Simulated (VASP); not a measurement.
# AlPt: cell size against the level of theory

Which functional gives the lattice of AlPt as experiment finds it, and is a dearer one worth its cost? The levels: LDA, PBEsol, r2SCAN, r2SCAN + rVV10, rev-vdW-DF2, AM05 and BLYP + D3(BJ). The start is a computed cell from the Materials Project.

Method: LDA; plane waves and PAW (Al, Pt), in the first sound run; inputs show where later runs differ, in VASP 6.6.1.

The experiments to compare with:

For PtAl, cubic chiral B20 (FeSi type) (crushed Czochralski-grown single crystal, 300 K), “Analysis of the unconventional chiral fermions in a non-centrosymmetric chiral crystal bf PtAl” (2022, arxiv:2206.01159) gives, by powder XRD, Rietveld refinement: lattice constant a (cubic lattice constant) 4.864 Å [room-temperature value; no uncertainty given].

## 1. Starting point

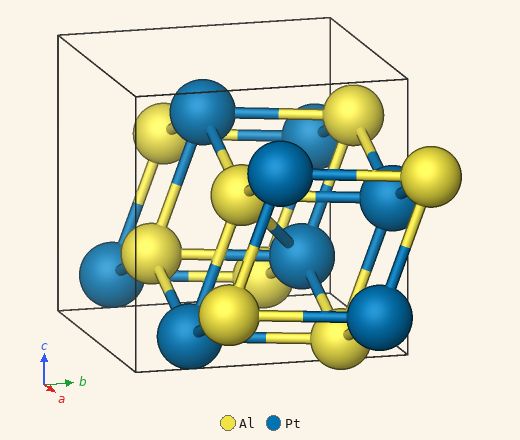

The cell as given, slightly off an axis (aluminium yellow, platinum blue). 2×1×1 cells are drawn.

Structure file:

```cif
data_structure
_symmetry_space_group_name_H-M 'P 1'
_symmetry_Int_Tables_number 1
_cell_length_a 4.8789
_cell_length_b 4.8789
_cell_length_c 4.8789
_cell_angle_alpha 90.000
_cell_angle_beta 90.000
_cell_angle_gamma 90.000
_cell_volume 116.14
loop_
_atom_site_label
_atom_site_type_symbol
_atom_site_fract_x
_atom_site_fract_y
_atom_site_fract_z
_atom_site_occupancy
Al1 Al 0.84403 0.84403 0.84403 1
Al2 Al 0.65597 0.15597 0.34403 1
Al3 Al 0.34403 0.65597 0.15597 1
Al4 Al 0.15597 0.34403 0.65597 1
Pt5 Pt 0.15506 0.15506 0.15506 1
Pt6 Pt 0.34494 0.84494 0.65506 1
Pt7 Pt 0.65506 0.34494 0.84494 1
Pt8 Pt 0.84494 0.65506 0.34494 1
```

## 2. Relaxation with LDA

Properties are meant for the cell that this level of theory prefers, so cell and atoms are relaxed first (ISIF = 3) until forces and stress are small; EDIFFG sets the threshold. LDA, the lowest rung, knows the local density alone.

Input file INCAR:

```
SYSTEM = AlPt
PREC = Accurate
ENCUT = 520
EDIFF = 1E-06
NELM = 100
ISMEAR = -1
SIGMA = 0.05
LREAL = .FALSE.
ALGO = Normal
GGA = CA
NBANDS = 34
LASPH = .TRUE.
LORBIT = 11
LWAVE = .FALSE.
LCHARG = .FALSE.
KPAR = 8
IBRION = 2
NSW = 60
ISIF = 3
EDIFFG = -0.01
```

Input file POSCAR:

```
AlPt
1.0
    4.8789320700      0.0000000000      0.0000000000
    0.0000000000      4.8789320700      0.0000000000
    0.0000000000      0.0000000000      4.8789320700
Al Pt
4 4
Direct
    0.8440321000      0.8440321000      0.8440321000
    0.6559679000      0.1559679000      0.3440321000
    0.3440321000      0.6559679000      0.1559679000
    0.1559679000      0.3440321000      0.6559679000
    0.1550630600      0.1550630600      0.1550630600
    0.3449369400      0.8449369400      0.6550630600
    0.6550630600      0.3449369400      0.8449369400
    0.8449369400      0.6550630600      0.3449369400
```

Input file KPOINTS:

```
Automatic mesh
0
Gamma
4 4 4
0 0 0
```

Potentials, in the order of the species: Al and Pt (PBE family, release 64).

Launch:

```bash
$ mpirun -np 8 vasp_std
```

Log:

```text
[banner, memory and clock lines left out]
running    8 mpi-ranks, on    1 nodes
 distrk:  each k-point on    1 cores,    8 groups
 distr:  one band on    1 cores,    1 groups

 POSCAR found type information on POSCAR AlPt
 POSCAR found :  2 types and       8 ions
|                                                                             |
|           W    W    AA    RRRRR   N    N  II  N    N   GGGG   !!!           |
|           W    W   A  A   R    R  NN   N  II  NN   N  G    G  !!!           |
|           W    W  A    A  R    R  N N  N  II  N N  N  G       !!!           |
|           W WW W  AAAAAA  RRRRR   N  N N  II  N  N N  G  GGG   !            |
|           WW  WW  A    A  R   R   N   NN  II  N   NN  G    G                |
|           W    W  A    A  R    R  N    N  II  N    N   GGGG   !!!           |
|                                                                             |
|     For optimal performance we recommend to set                             |
|       NCORE = 2 up to number-of-cores-per-socket                            |
|     NCORE specifies how many cores store one orbital (NPAR=cpu/NCORE).      |
|     This setting can greatly improve the performance of VASP for DFT.       |
|     The default, NCORE=1 might be grossly inefficient on modern             |
|     multi-core architectures or massively parallel machines. Do your        |
|     Unfortunately you need to use the default for GW and RPA                |
|     calculations (for HF NCORE is supported but not extensively tested      |
|     yet).                                                                   |
|                                                                             |

|                                                                             |
|               ----> ADVICE to this user running VASP <----                  |
|                                                                             |
|     You enforced a specific xc type in the INCAR file but a different       |
|     [... a line on the potential file left out ...]
|     I HOPE YOU KNOW WHAT YOU ARE DOING!                                     |
|                                                                             |

 LDA part: xc-table for (Slater(with rela. corr.)+CA(PZ))
 , standard interpolation
 POSCAR, INCAR and KPOINTS ok, starting setup
 FFT: planning ... GRIDC
 FFT: planning ... GRID_SOFT
 FFT: planning ... GRID
 WAVECAR not read
 entering main loop
       N       E                     dE             d eps       ncg     rms          rms(c)
DAV:   1     0.237226523317E+03    0.23723E+03   -0.24166E+04   748   0.140E+03
DAV:   2    -0.471521866377E+02   -0.28438E+03   -0.27083E+03   840   0.267E+02
DAV:   3    -0.586399855110E+02   -0.11488E+02   -0.11304E+02   954   0.483E+01
DAV:   4    -0.587835022578E+02   -0.14352E+00   -0.14317E+00   862   0.578E+00
DAV:   5    -0.587851676419E+02   -0.16654E-02   -0.16642E-02   888   0.666E-01    0.226E+01
DAV:   6    -0.558217645300E+02    0.29634E+01   -0.15047E+01   794   0.226E+01    0.604E+00
DAV:   7    -0.555641258949E+02    0.25764E+00   -0.72642E-01   788   0.513E+00    0.402E+00
DAV:   8    -0.554689389597E+02    0.95187E-01   -0.88688E-02   882   0.153E+00    0.690E-01
DAV:   9    -0.554670970026E+02    0.18420E-02   -0.51997E-03   884   0.407E-01    0.263E-01
DAV:  10    -0.554670215909E+02    0.75412E-04   -0.65815E-04   840   0.157E-01    0.515E-02
DAV:  11    -0.554670014353E+02    0.20156E-04   -0.52417E-05   842   0.421E-02    0.164E-02
DAV:  12    -0.554670003722E+02    0.10631E-05   -0.25127E-06   664   0.846E-03    0.458E-03
DAV:  13    -0.554670001733E+02    0.19884E-06   -0.10155E-06   432   0.555E-03
   1 F= -.55467000E+02 E0= -.55460907E+02  d E =-.554670E+02
 curvature:   0.00 expect dE= 0.000E+00 dE for cont linesearch  0.000E+00
 trial: gam= 0.00000 g(F)=  0.124E-03 g(S)=  0.169E+00 ort = 0.000E+00 (trialstep = 0.100E+01)
 search vector abs. value=  0.169E+00
 bond charge predicted
       N       E                     dE             d eps       ncg     rms          rms(c)
DAV:   1    -0.570149469229E+02   -0.15479E+01   -0.27358E+01   756   0.351E+01    0.975E+00
DAV:   2    -0.554536984691E+02    0.15612E+01   -0.73639E+00   762   0.170E+01    0.150E+00
DAV:   3    -0.554143258303E+02    0.39373E-01   -0.18201E-01   778   0.260E+00    0.660E-01
DAV:   4    -0.554035631531E+02    0.10763E-01   -0.33499E-02   812   0.691E-01    0.216E-01
DAV:   5    -0.554038123450E+02   -0.24919E-03   -0.28001E-03   900   0.312E-01    0.128E-01
DAV:   6    -0.554039876687E+02   -0.17532E-03   -0.58721E-04   810   0.124E-01    0.203E-02
DAV:   7    -0.554039871246E+02    0.54413E-06   -0.42442E-05   840   0.395E-02    0.678E-03
DAV:   8    -0.554039886327E+02   -0.15081E-05   -0.24403E-06   610   0.759E-03    0.210E-03
DAV:   9    -0.554039885635E+02    0.69162E-07   -0.43126E-07   404   0.369E-03
   2 F= -.55403989E+02 E0= -.55397677E+02  d E =0.630116E-01
[...]
3 F= -.55499029E+02 E0= -.55492768E+02  d E =-.320292E-01
[...]
4 F= -.55499030E+02 E0= -.55492766E+02  d E =-.320299E-01
[...]
5 F= -.55499136E+02 E0= -.55492866E+02  d E =-.105590E-03
 trial-energy change:   -0.000106  1 .order   -0.000105   -0.000125   -0.000085
 step:   2.7185(harm=  2.7185)  dis= 0.00183  next Energy=   -55.499224 (dE=-0.194E-03)
 bond charge predicted
       N       E                     dE             d eps       ncg     rms          rms(c)
DAV:   1    -0.554991422380E+02   -0.61974E-05   -0.10058E-01   748   0.134E+00    0.281E-02
DAV:   2    -0.554992482623E+02   -0.10602E-03   -0.11352E-03   850   0.191E-01    0.258E-02
DAV:   3    -0.554992425648E+02    0.56975E-05   -0.19251E-05   848   0.249E-02    0.214E-02
DAV:   4    -0.554992341799E+02    0.83849E-05   -0.65965E-05   790   0.352E-02    0.858E-03
DAV:   5    -0.554992324150E+02    0.17649E-05   -0.30837E-06   624   0.952E-03    0.398E-03
DAV:   6    -0.554992320020E+02    0.41295E-06   -0.13908E-06   386   0.540E-03
   6 F= -.55499232E+02 E0= -.55492952E+02  d E =-.201964E-03
 curvature:  -1.37 expect dE=-0.239E-04 dE for cont linesearch -0.161E-07
 trial: gam= 0.01963 g(F)=  0.315E-06 g(S)=  0.172E-04 ort = 0.130E-05 (trialstep = 0.124E+01)
 search vector abs. value=  0.176E-04
 reached required accuracy - stopping structural energy minimisation
```

The job ended after 19 s (8 MPI ranks of Intel Xeon Platinum 8559C (Emerald Rapids), shared host; peak memory 1.8 GiB; 2.4 min of CPU time).

Lines that name or quote the potential files are left out of all logs, and their timing lines are given in words.

OUTCAR, selected parts (step 2):

```text
ion  position               nearest neighbor table
   1  0.844  0.844  0.844-   6 2.60   7 2.60   8 2.60   6 2.61   7 2.61   8 2.61   5 2.63   3 3.02
                             4 3.02   2 3.02   2 3.02   4 3.02   3 3.02
   2  0.656  0.156  0.344-   5 2.60   7 2.60   8 2.60   7 2.61   8 2.61   5 2.61   6 2.63   1 3.02
                             1 3.02   3 3.02   3 3.02   4 3.02   4 3.02
   3  0.344  0.656  0.156-   5 2.60   6 2.60   8 2.60   8 2.61   6 2.61   5 2.61   7 2.63   1 3.02
                             4 3.02   2 3.02   2 3.02   4 3.02   1 3.02
   4  0.156  0.344  0.656-   5 2.60   6 2.60   7 2.60   6 2.61   5 2.61   7 2.61   8 2.63   1 3.02
                             3 3.02   2 3.02   1 3.02   2 3.02   3 3.02
   5  0.155  0.155  0.155-   2 2.60   3 2.60   4 2.60   2 2.61   3 2.61   4 2.61   1 2.63   6 3.02
                             7 3.02   8 3.02   6 3.02   8 3.02   7 3.02
   6  0.345  0.845  0.655-   1 2.60   3 2.60   4 2.60   3 2.61   4 2.61   1 2.61   2 2.63   8 3.02
                             5 3.02   5 3.02   7 3.02   7 3.02   8 3.02
   7  0.655  0.345  0.845-   1 2.60   2 2.60   4 2.60   4 2.61   2 2.61   1 2.61   3 2.63   8 3.02
                             5 3.02   8 3.02   6 3.02   6 3.02   5 3.02
   8  0.845  0.655  0.345-   1 2.60   2 2.60   3 2.60   2 2.61   1 2.61   3 2.61   4 2.63   7 3.02
                             5 3.02   7 3.02   5 3.02   6 3.02   6 3.02

  LATTYP: Found a simple cubic cell.
 ALAT       =     4.8789320700

 Subroutine GETGRP returns: Found 12 space group operations
 (whereof  3 operations were pure point group operations)

The static configuration has the point symmetry C_3 .
 The point group associated with its full space group is T   .

 Found     11 irreducible k-points:

   k-points           NKPTS =     11   k-points in BZ     NKDIM =     11   number of bands    NBANDS=     34

   dimension x,y,z NGX =    36 NGY =   36 NGZ =   36
   dimension x,y,z NGXF=    72 NGYF=   72 NGZF=   72

   ENCUT  =  520.0 eV  38.22 Ry    6.18 a.u.   9.07  9.07  9.07*2*pi/ulx,y,z

   NELECT =      52.0000    total number of electrons

 k-points in reciprocal lattice and weights: Automatic mesh
   0.00000000  0.00000000  0.00000000       0.016
   0.25000000  0.00000000  0.00000000       0.094
   0.50000000  0.00000000  0.00000000       0.047
   0.25000000  0.25000000  0.00000000       0.188
   0.50000000  0.25000000  0.00000000       0.094
  -0.25000000  0.50000000  0.00000000       0.094
   0.50000000  0.50000000  0.00000000       0.047
   0.25000000  0.25000000  0.25000000       0.125
   0.50000000  0.25000000  0.25000000       0.188
   0.50000000  0.50000000  0.25000000       0.094
   0.50000000  0.50000000  0.50000000       0.016

 average (electrostatic) potential at core
       1 -68.9593       2 -68.9593       3 -68.9593       4 -68.9593       5 -63.4932
       6 -63.4932       7 -63.4932       8 -63.4932

 E-fermi :  10.8509

 k-point     1 :       0.0000    0.0000    0.0000
  band No.  band energies     occupation
    ...
     23       8.8182      2.00000
     24       8.8182      2.00000
     25      10.3899      1.99980
     26      10.3899      1.99980
     27      10.3899      1.99980
     28      14.8530      0.00000
     29      14.8530      0.00000
     30      14.8530      0.00000
     31      15.0413      0.00000
     32      15.0413      0.00000
    ...

 k-point     2 :       0.2500    0.0000    0.0000
  band No.  band energies     occupation
    ...
     22       8.3020      2.00000
     23       8.9235      2.00000
     24       9.1284      2.00000
     25      10.0167      2.00000
     26      10.1538      2.00000
     27      12.0522      0.00000
     28      13.2278      0.00000
     29      13.3688      0.00000
     30      13.8382      0.00000
     31      13.9170      0.00000
    ...

 k-point     3 :       0.5000    0.0000    0.0000
  band No.  band energies     occupation
    ...
     22       8.2147      2.00000
     23       9.0617      2.00000
     24       9.0617      2.00000
     25       9.8951      2.00000
     26       9.8951      2.00000
     27      11.8645      0.00000
     28      11.8645      0.00000
     29      13.3877      0.00000
     30      13.3877      0.00000
     31      15.1121      0.00000
    ...

  Total        0.0307915      0.0307915      0.0307915      0.0000000     -0.0000000      0.0000000
  in kB        0.4338197      0.4338197      0.4338197      0.0000000     -0.0000000      0.0000000
  external PRESSURE =       0.4338197 kB  Pullay stress =       0.0000000 kB

  energy-cutoff  :      520.00
  volume of cell :      113.72
      direct lattice vectors                 reciprocal lattice vectors
     4.844816233  0.000000000 -0.000000000     0.206406178 -0.000000000 -0.000000000
     0.000000000  4.844816233 -0.000000000    -0.000000000  0.206406178  0.000000000
     0.000000000 -0.000000000  4.844816233     0.000000000  0.000000000  0.206406178

 POSITION                                       TOTAL-FORCE (eV/Angst)
 -----------------------------------------------------------------------------------
      4.09005      4.09005      4.09005        -0.000530     -0.000530     -0.000530
      3.17717      0.75477      1.66764         0.000530      0.000530     -0.000530
      1.66764      3.17717      0.75477        -0.000530      0.000530      0.000530
      0.75477      1.66764      3.17717         0.000530     -0.000530      0.000530
      0.74918      0.74918      0.74918        -0.000514     -0.000514     -0.000514
      1.67323      4.09564      3.17158         0.000514      0.000514     -0.000514
      3.17158      1.67323      4.09564        -0.000514      0.000514      0.000514
      4.09564      3.17158      1.67323         0.000514     -0.000514      0.000514
 -----------------------------------------------------------------------------------
    total drift:                               -0.000000     -0.000000      0.000000

  FREE ENERGIE OF THE ION-ELECTRON SYSTEM (eV)
  ---------------------------------------------------
  free  energy   TOTEN  =       -55.4992320020 eV

  energy  without entropy=      -55.4866720164  energy(sigma->0) =      -55.49295201

 reached required accuracy - stopping structural energy minimisation

 total charge
# of ion       s       p       d       tot
------------------------------------------
    1        0.373   0.395   0.000   0.769
    2        0.373   0.395   0.000   0.769
    3        0.373   0.395   0.000   0.769
    4        0.373   0.395   0.000   0.769
    5        0.689   0.671   8.217   9.578
    6        0.689   0.671   8.217   9.578
    7        0.689   0.671   8.217   9.578
    8        0.689   0.671   8.217   9.578
--------------------------------------------------
tot          4.250   4.267  32.868  41.385

[... 3 further parts left out ...]
```

The k-mesh is coarse for a metal. The PAW data sets were made with PBE, though LDA sets exist; this is a small mismatch. The run keeps the 12 symmetry operations of its start, so it cannot find a distortion of lower symmetry.

The steps of the relaxation:

```csv
step,energy less that of the first step (eV),largest force (eV/Å),pressure (GPa),volume (Å³)
1,0.0000,0.0239,-4.21,116.14
2,0.0630,0.0507,8.06,109.84
3,-0.0320,0.0242,-0.05,113.77
4,-0.0320,0.0240,0.03,113.72
5,-0.0321,0.0165,0.04,113.72
6,-0.0322,0.0009,0.04,113.72
```

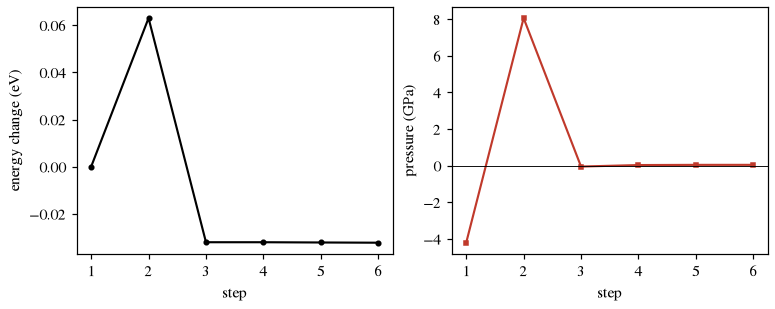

Energy and pressure along the relaxation.

```csv
"conventional cell, symmetrised",before,after,change
a (Å),4.879,4.845,-0.7 %
b (Å),4.879,4.845,-0.7 %
c (Å),4.879,4.845,-0.7 %
volume (Å³/atom),14.52,14.21,-2.1 %
```

The relaxed structure:

```xyz
8
Lattice="4.8448 0.0000 0.0000 0.0000 4.8448 0.0000 0.0000 0.0000 4.8448" Properties=species:S:1:pos:R:3 pbc="T T T"
Al    4.0901    4.0901    4.0901
Al    3.1772    0.7548    1.6676
Al    1.6676    3.1772    0.7548
Al    0.7548    1.6676    3.1772
Pt    0.7492    0.7492    0.7492
Pt    1.6732    4.0956    3.1716
Pt    3.1716    1.6732    4.0956
Pt    4.0956    3.1716    1.6732
```

This step gave:

| Quantity | Value |
| --- | --- |
| electrons | 52 |
| bands | 34 |
| irreducible k points | 11 |
| symmetry operations | 12 |
| free energy (TOTEN) | -55.4992 eV |
| energy at zero smearing | -55.4930 eV |
| Fermi energy | 10.85 eV |
| pressure | 0.04338 GPa |
| metallic | yes |
| SCF cycles over all ionic steps | 45 |

It ends with a largest force of 0.001 eV/Å and a pressure of 0.04 GPa. The conventional cell has a = 4.845 Å.

(Part 1 of 3 ends here.)

[Lines on the potential files, build, host, timing and source positions are cut from VASP's logs without a mark.]

[Logs are printed without paths, hosts, clocks, repeated set-up lines and the standing remarks that a program may print on its own settings, such as how far it seeks lower states.]

[Hosts, paths, dates, database ids (printed as entryN), source tags and the programs' standing remarks are cut or masked in the printed files.]

[A measured line is paired with the nearest computed mode of its activity, which favours agreement.]

[In band tables of VASP the shares of atoms and orbitals are scaled to a sum of 1 inside the atoms' spheres.]
